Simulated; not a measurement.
# Charge state −1 of S_F in LiF (Fm-3m), part 2 of 2

Aim: the structure, spin and electronic states of S_F in LiF (Fm-3m) with charge −1. The model is a cell of 54 host atoms with 1 F taken out and 1 S put in.

Plane-wave PAW DFT, PBEsol; relaxation and single points of a defect supercell at fixed charge in a uniform background.

So far: Set-up; Geometry, PBEsol.

### 3. Single point on the relaxed structure

Level of this step: plane-wave PAW DFT, PBEsol; single point of a charged defect supercell on the structure relaxed with PBEsol; PAW set soft_1.

Defect states can disperse in a cell of this size, so the energy is taken again at a 2×2×2 shifted mesh, on the relaxed structure. This run also reports how far each state near the gap is spread.

The sampling is now a 2×2×2 shifted mesh.

qm1.point/input.yaml

```yaml
crystal:
  checkpoint: "../qm1.relax.run"
  host: checkpoint
total_charge: -1
basis:
  ecutwfc: 420
  xc_grid: 2
hamiltonian:
  xc: pbesol
  pseudopotentials: { kind: paw, paw: { folder: soft_1 }, xc_functional: pbe }
kpoints:
  mp_grid: { grid: [2, 2, 2], shift: [0.5, 0.5, 0.5] }
scf:
  occupations: { method: fermi_dirac, width: 0.01 }
  max_iter: 80
output:
  forces: true
  eigenvalues: true
  charged_corrections:
    epsilon: 2.09
    static_epsilon: 9.46
    defect_position: [0.5, 0.5, 0.5]
  eigenstates: { localisation: true }
  populations: true
  band_densities: [{ bands: [v1, v1] }, { bands: [c1, c1] }]
  write_density: true
  write_potential: true
  volumetric_format: npy
checkpoint:
  read: "../qm1.relax.run"
  write: "../qm1.point.run"
  compress: false
  write_wavefunctions: false
  write_every: 100000
```

The run is started by

```bash
dft run input.yaml --threads 4 --pin off --max-ram 7536MiB --backend cpu --events-out ev --progress --plain --runs-dir out
```

Numbers of over 12 decimals in the logs are rounded to 6 here.

The log of the run:

```text
[...]
crystal.checkpoint: the structure is that of <dir>, a `relax` run, at its step 4: its result, under pbesol at a charge of -1 e; 54 atoms read, 0 with a starting moment; crystal.structure_sha256 for this input is
[...]
Crystal: 54 atoms, lattice volume = 434.138 Å³
Basis set: ecut = 420 eV, 8441 PW (Γ), exchange–correlation on 120×120×120 points (8 copies of the dense FFT grid, shifted against one another)
Bands: 189, of which v1, the nominal top of the filled ones, is band 135 counted from 1 (134 counted from 0)
Symmetry: 1 space group operations
[...]
k-points: 4 of 8 (time reversal used)
[...]
Stability of the state it starts from, as read at its close in the unpolarized treatment: not read negative (Ritz values of 1 − χ₀K, real part plus size of imaginary part, from 0.97 to 1.1, by its mixing steps under no symmetry)
[...]
iter 1 solved again at ethr=1.36e-6 eV; its pass at ethr=3.10e-3 eV (dr2=3.68e-3 eV) is discarded
[...]
SCF iter   6: F=-27251.956634 eV  HF=-27251.956634 eV  |F-HF|=7.37e-9  |Δ(HF+E_count)|=   9.63e-8  Δρ=3.88e-6  dr2=3.58e-8  ethr=3.70e-11  ⟨swp⟩=15.8  Hψ=5869  notcnv=0
SCF 1 converged in 6 iterations: F = -27251.956634 eV  dr2 = 3.58e-8
[...]
SCF converged after 6 iterations
Free energy (F): -27251.956634 eV
[...]
Internal energy: -27251.956634 eV  (E = F + TS)
E sigma→0 (E₀):  -27251.956634 eV
Fermi energy:    7.852116 eV
[...]
--- Forces (eV/Å), atoms counted from 1 ---
  atom   1  Li     0.00094728    -0.00009958     0.00011043
  atom   2  F      0.00047607     0.00038593     0.00025330
  [... 21 atoms left out ...]
  atom  24  F      0.00069051    -0.00678413     0.00920952
  [... 3 atoms left out ...]
  atom  28  S      0.00058152     0.00039987     0.00028786
  atom  29  Li     0.00136384    -0.00217757    -0.01051477
  [... 3 atoms left out ...]
  atom  33  Li    -0.00267111    -0.01076371    -0.00378481
  [... 1 atom left out ...]
  atom  35  Li     0.01107221     0.00023394     0.00129618
  [... 4 atoms left out ...]
  atom  40  F      0.00651313    -0.00892573    -0.00041149
  [... 4 atoms left out ...]
  atom  45  Li    -0.01028854    -0.00006684    -0.00094661
  atom  46  F     -0.00093718    -0.00839256    -0.00867024
  atom  47  Li     0.00135428     0.01006612    -0.00058191
  [... 3 atoms left out ...]
  atom  51  Li    -0.00092559     0.00146099     0.01094926
  [... 3 atoms left out ...]
  max |Σ_I F_I| component: 5.55e-6 eV/Å
--- Charged-cell corrections in eV (Makov–Payne, q = -1.000 e, ε = 2.090 of the electrons, 9.460 with the ions) ---
[...]
E_corr1          = +1.314032  (monopole, q²α_M/2εL)
  F Makov-Payne    = n/a  (the rows are of the electrons' constant alone; dft place-levels tells what screens the charge)
[...]
--- Band table (eV) ---
[...]
[... further k-points left out ...]
--- Löwdin populations: 54 sites ---
  site symbol       q [e]
     0     Li      2.2229
     1      F      7.7221
  [... 21 atoms left out ...]
    23      F      7.7255
  [... 3 atoms left out ...]
    27      S      7.2287
    28     Li      2.2628
  [... 3 atoms left out ...]
    32     Li      2.2628
  [... 1 atom left out ...]
    34     Li      2.2628
  [... 4 atoms left out ...]
    39      F      7.7255
  [... 4 atoms left out ...]
    44     Li      2.2628
    45      F      7.7255
    46     Li      2.2628
  [... 3 atoms left out ...]
    50     Li      2.2628
  [... 3 atoms left out ...]
  spilling = 0.006245 (of n_electrons = 270.000000)
--- Band densities, each state counted as filled ---
  window                                       electrons  max residual (eV)  cut levels
  bands: [v1, v1]                               2.000000             2.7e-9           0
  bands: [c1, c1]                               2.000000             4.2e-5           0
```

Wall time 28 s (4 threads of Arm Neoverse V1, shared host); peak memory 1.7 GiB.

Under PBEsol at a 2×2×2 shifted mesh the largest force component on this structure is 0.01 eV/Å.

States next to the filling edge at the first k-point, on the run's own zero (eigenstates.tsv). The participation number counts the atoms that a state is spread over, of 54; bands count from 0.

```
spin  band  energy (eV)  occupation  participation  largest share on  share
both   129        1.133        2.00           11.9               F12   0.12
both   130        1.141        2.00           10.3               F22   0.18
both   131        1.142        2.00           10.2               F10   0.15
both   132        5.057        2.00            2.7               S28   0.59
both   133        5.134        2.00            2.7               S28   0.59
both   134        5.135        2.00            2.7               S28   0.59
both   135       10.563        0.00           49.8               Li1   0.03
both   136       11.579        0.00           52.8                F6   0.02
both   137       11.655        0.00           46.5               S28   0.04
both   138       11.880        0.00           38.4               S28   0.05
both   139       11.880        0.00           38.4               S28   0.05
```

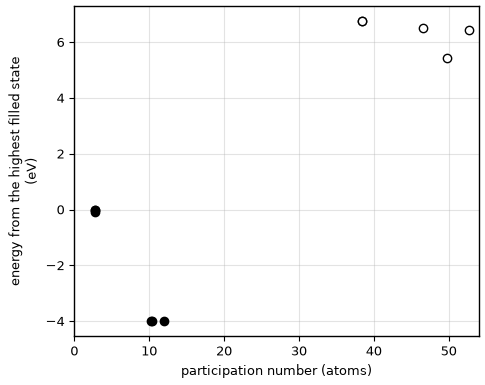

States next to the filling edge at the first k-point: energy against spread. Filled marks are occupied, open marks empty.

Under PBEsol at the first k-point of a 2×2×2 shifted mesh, the highest filled state is spread over 3 of 54 atoms, and the lowest empty one, 5.43 eV above it, is spread over 50 of 54 atoms.

Löwdin populations of the atoms near the centre, and their excess over far atoms of the same element, which can also hold differences between inequivalent host sites (the log counts sites from 0):

```
atom  distance from the centre (Å)  electrons  excess
 S28                          0.01      7.229       -
Li47                          2.14      2.263   0.039
Li45                          2.14      2.263   0.039
Li29                          2.15      2.263   0.039
Li51                          2.15      2.263   0.039
Li35                          2.15      2.263   0.039
Li33                          2.15      2.263   0.039
 F40                          2.95      7.726   0.004
```

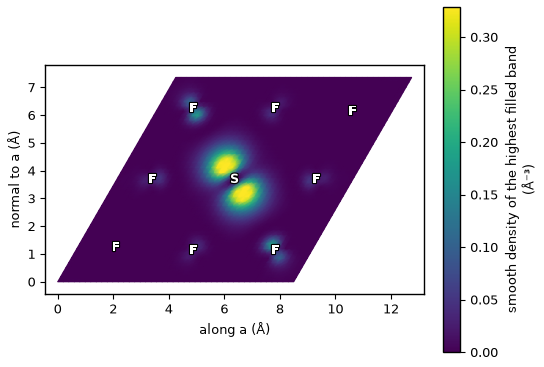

Smooth density of the highest filled band in the ac plane at fractional y = 0.500, through the centre, with atoms of F and S within 0.45 Å of it.

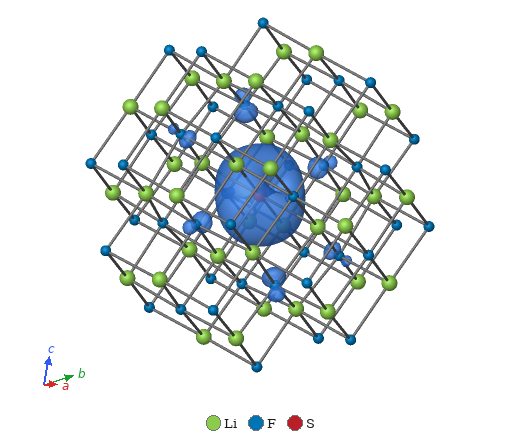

Surface of smooth density of the highest filled band = 0.049 Å⁻³, which holds about 70 % of the integral of its size. Atoms within 5.5 Å of the centre are drawn.

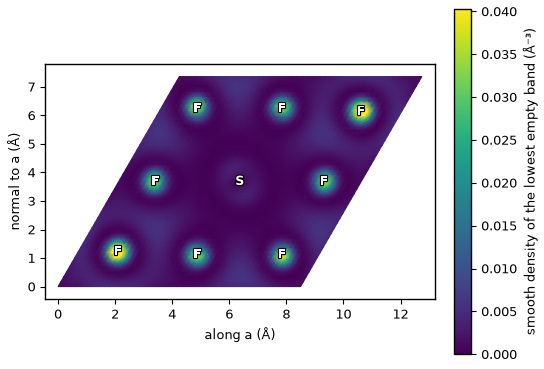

Smooth density of the lowest empty band in the ac plane at fractional y = 0.500, through the centre, with atoms of F and S within 0.45 Å of it.

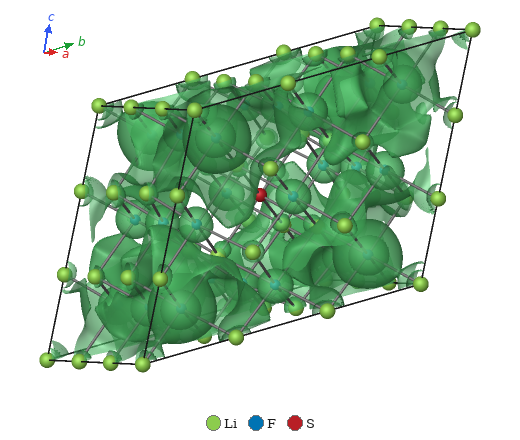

Surface of smooth density of the lowest empty band = 0.0049 Å⁻³, which holds about 70 % of the integral of its size. Bonds to atoms that aren't drawn are left out.

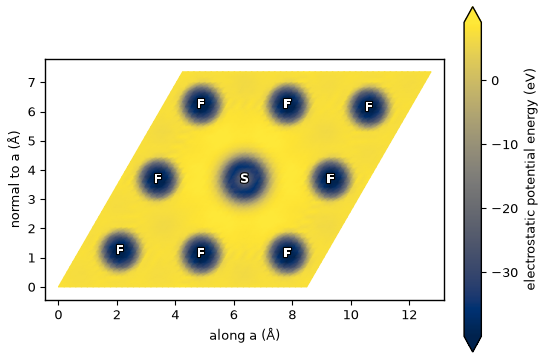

Electrostatic potential energy in the ac plane at fractional y = 0.500, through the centre, with atoms of F and S within 0.45 Å of it. With pseudopotentials it is smooth inside the atoms' cores, unlike the true potential.

From the caveats of place-levels on the PBEsol run of this state at a 2×2×2 shifted mesh, each cut to its opening words:

- charge −1: its alignment with the host at atomic sites is doubtful: the cell is too small to show whether the defect's potential has decayed: take a larger one

### 4. Results

| Item | Value |
| --- | --- |
| charge | −1 |
| total moment | none, the run has no spin polarisation |
| energy gained in the first finished relaxation of this state as set up | 1.53 eV, from the randomly displaced start |
| largest displacement from the ideal sites | 0.14 Å |
| neighbours of S28 | Li 2.15, Li 2.15, Li 2.15, Li 2.15, Li 2.15, Li 2.15 Å |
| correction by place-levels, image charge and alignment (PBEsol) | 0.03 eV |
| move of S28 off its site | 0.00 Å |
| highest filled state at the first k-point | spread over 3 of 54 atoms |
| lowest empty state at the first k-point | 5.43 eV above it, spread over 50 of 54 atoms |

**Reading.** At charge −1 the cell relaxes by 1.53 eV from its start (a figure that depends in part on that start) in its first finished relaxation; after the last one (PBEsol) atoms stand up to 0.14 Å from the ideal sites; at the first k-point the highest filled state is spread over 3 of 54 atoms and the lowest empty one lies 5.43 eV above it. place-levels (PBEsol) holds charge −1 at 0 μB, and puts (0/−1) at 3.74 eV above the valence top, with a gap of 9.06 eV. The energy fell by 1.533 eV from the randomly displaced start; against the sites as typed, Li29 ends farthest off, by 0.14 Å, once the mean shift is taken out. Against a neutral run at the same places, place-levels reads the difference in charge as narrow (0.90 Å where it is widest against the cell, wide from 1.20 Å); the carrier so read can be that of either run. Keep in mind: the images are only 8.5 Å apart; PBEsol makes the gap too small and tends to spread out bound carriers.

[Logs are printed without paths, hosts, clocks, repeated set-up lines and the standing remarks that a program may print on its own settings, such as how far it seeks lower states.]

[Hosts, paths, dates, database ids (printed as entryN), source tags and the programs' standing remarks are cut or masked in the printed files.]

[A defect's name tells the site on which it was built; relaxed atoms can leave that site.]

[For some hosts the program warned that the k-mesh of the response run may be too coarse for force constants and the static dielectric constant; such warnings are not shown here.]
